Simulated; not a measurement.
# AlN (P6_3mc): top mode with the field, highest of q along x, y and z against volume, fitted and tested on a withheld row

The database entry behind the starting cell differs from later determinations by our own check (inner coordinate u about 0.002 short), so it need not match the best structure at ambient conditions.

System: AlN (P6_3mc), 2 N and 2 Al in the cell. From the study “AlN (P6_3mc): zone-centre modes under pressure”.

Method: DFT LDA, scalar-relativistic, plane waves, PAW; PAW set soft_1. Settings shared by all rows: cutoff 420 eV, 9×9×6 k-mesh. These are harmonic frequencies at zero temperature: anharmonic shifts, linewidths and thermal expansion are left out. The PAW files were made for PBE; the program adapts parts of them to the functional of the run, but their partial waves stay those of PBE, an approximation that was not tested in this session. Only the zone centre was solved, so an instability at another wavevector cannot show here.

Each row is one cell with its response, relaxed at fixed volume as far as symmetry leaves anything free; energies are extrapolated to zero smearing, and E0 is that at rest; the axis is the Cartesian z axis of the cell; shape and atoms are relaxed in each cell where symmetry leaves them free.

Computed values, one withheld:

| volume (Å³/atom) | top mode with the field, highest of q along x, y and z (cm⁻¹) |
| --- | --- |
| 9.1886 | 1027.0 |
| 9.3928 | 1003.0 |
| 9.597 | 979.9 |
| 9.8012 | 957.9 |
| 10.005 | 936.7 |
| 10.107 | 926.4 |
| 10.21 | 916.3 |
| 10.414 | 896.6 |
| 10.618 | ? |
| 10.822 | 859.2 |

What top mode with the field, highest of q along x, y and z should the row at volume = 10.618 Å³/atom hold? Fit a suitable law to the other rows.

**Law.** A mode with a constant Grüneisen parameter γ obeys ln ω = const − γ ln V, a straight line in u = ln(V/10.107). In symbols, ln ω = c0 + c1 u, with top mode with the field, highest of q along x, y and z in cm⁻¹.

**Fit.** Least squares on 9 rows: the means are -0.0169754 for u and 6.84956 for ln ω; the sums about the means are Sxx = 0.0212507 and Sxy = -0.0231446. So c1 = Sxy/Sxx = -1.0891 and c0 = 6.84956 − c1 × (-0.0169754) = 6.83107.

| volume (Å³/atom) | u | ln ω | computed | fit | computed − fit |
| --- | --- | --- | --- | --- | --- |
| 9.1886 | -0.095265 | 6.9344 | 1027.0 | 1027.44 | -0.44 |
| 9.3928 | -0.073285 | 6.9108 | 1003.0 | 1003.13 | -0.13 |
| 9.597 | -0.051778 | 6.8875 | 979.9 | 979.91 | -0.01 |
| 9.8012 | -0.030723 | 6.8647 | 957.9 | 957.70 | 0.20 |
| 10.005 | -0.010143 | 6.8424 | 936.7 | 936.47 | 0.23 |
| 10.107 | 0 | 6.8313 | 926.4 | 926.18 | 0.22 |
| 10.21 | 0.010139 | 6.8203 | 916.3 | 916.01 | 0.29 |
| 10.414 | 0.029923 | 6.7986 | 896.6 | 896.48 | 0.12 |
| 10.822 | 0.068353 | 6.7560 | 859.2 | 859.74 | -0.54 |

The slope gives γ = −c1 = 1.09: the frequency falls as the cell expands.

**Prediction.** At volume = 10.618 Å³/atom, u = 0.049322, the fit gives ln ω = 6.7774, so the law predicts 877.74 cm⁻¹. The computed value is 877.6 cm⁻¹, 0.14 below the prediction (under 0.1 % of it). The row lies between fitted rows, so this is an interpolation.

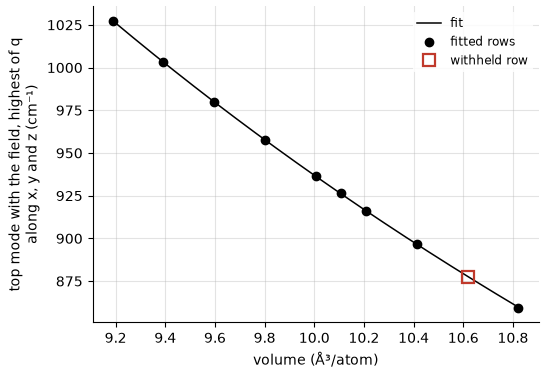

The rows, the fitted law and the withheld row.

Wall times in the study that this comes from, which may hold more runs than are used here (LDA, AlN, 4 atoms, k-mesh 9×9×6, cutoff 420 eV), all on 8 threads of AMD EPYC 7B13 (Zen 3), shared host:

| run | runs | wall time |
| --- | --- | --- |
| cell relaxation | 11 | 0.87 to 3.6 s each |
| DFPT phonons and Raman tensors | 1 | 52 s |
| DFPT phonons | 9 | 9.9 to 11 s each |

[Hosts, paths, dates, database ids (printed as entryN), source tags and the programs' standing remarks are cut or masked in the printed files.]
